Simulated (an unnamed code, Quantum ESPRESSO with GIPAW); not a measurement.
# 27Al assignment in Al2O3

The values are calculated: DFT, PBEsol, plane-wave PAW (pslibrary 1.0.0 recipes), scalar-relativistic, GIPAW shieldings (Quantum ESPRESSO with GIPAW, a patched development version); field gradients by the unnamed code. Shieldings are without the macroscopic shape term, which is common to all sites.

```cif
data_structure
_symmetry_space_group_name_H-M 'P 1'
_symmetry_Int_Tables_number 1
_cell_length_a 6.0215
_cell_length_b 6.0215
_cell_length_c 6.0215
_cell_angle_alpha 28.866
_cell_angle_beta 28.866
_cell_angle_gamma 28.866
_cell_volume 45.00
loop_
_atom_site_label
_atom_site_type_symbol
_atom_site_fract_x
_atom_site_fract_y
_atom_site_fract_z
_atom_site_occupancy
Al1 Al 0.30674 0.30674 0.30674 1
Al2 Al 0.80704 0.80704 0.80704 1
O3 O 0.19362 0.19362 0.19362 1
O4 O 0.41781 0.41781 0.41781 1
O5 O 0.97179 0.97179 0.97179 1
```

The cell is a computed entry of the Materials Project; it need not be the form that is stable at ambient conditions. The coordinates shown are those after relaxation (atoms relaxed).

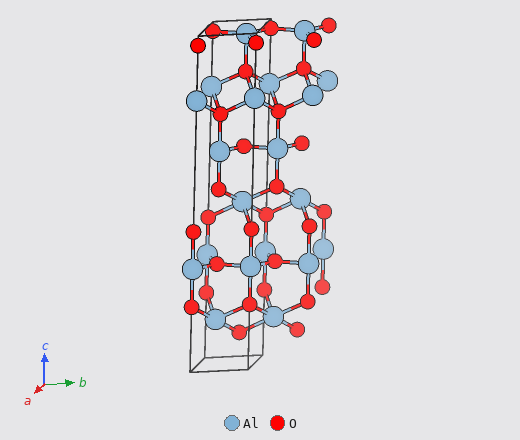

The structure (aluminium light blue, oxygen red). Bonds to atoms that aren't drawn are left out. 1×2×1 conventional cells are drawn. Some periodic images of atoms are drawn too.

The Al sites:

| site | atom no. | atoms in cell | site symmetry | surroundings | bonds (Å) |
| --- | --- | --- | --- | --- | --- |
| Al(1) | 1 | 1 | 3m | AlO5 | 1.73 to 1.96 |
| Al(2) | 2 | 1 | 3m | AlO6 | 1.96 to 1.98 |

The lines, in order of position:

```csv
line,σ_iso (ppm),relative area,span (ppm),skew,|C_Q| (MHz),η_Q
A,535.1,1,3.4,-1.00,5.28,0.00
B,495.6,1,94.3,-1.00,3.67,0.00
```

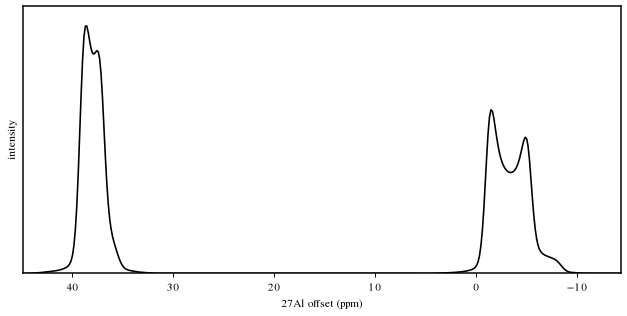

Simulated spectrum: 27Al fast MAS, 20 T (222.1 MHz), central transition to second order, lines broadened by 1 ppm; the axis counts ppm from the isotropic position of the most shielded site, as −Δσ; rigid lattice, with dipolar and J couplings and satellite transitions left out. Most prominent maxima (ppm: height): 38.5: 1.00, -1.5: 0.66, -4.9: 0.55.

**Question.** Which site gives which line?

By the calculation: A is Al(2) (AlO6); B is Al(1) (AlO5). Shielding rises with the number of neighbours over these sites, the usual order.

Wall times in the study that this comes from, which may hold more runs than are used here (PBEsol, Al2O3, 5 atoms, k-mesh 7×7×7), on shared hosts:

| program | run | cutoff | hardware | wall time |
| --- | --- | --- | --- | --- |
| unnamed code | SCF and fields at the nuclei | 420 eV | 4 threads of Intel Xeon Platinum 8488C (Sapphire Rapids) | 0.73 s |

Each time is that of one step. Some steps read the files of earlier runs, which need not all be listed here.

[Banner, clock, file and message-heading lines were taken out of the pw.x and gipaw.x logs.]

[Logs are printed without paths, hosts, clocks, repeated set-up lines and the standing remarks that a program may print on its own settings, such as how far it seeks lower states.]

[Hosts, paths, dates, database ids (printed as entryN), source tags and the programs' standing remarks are cut or masked in the printed files.]

[This study's Quantum ESPRESSO runs used a patched development version (8.0dev).]
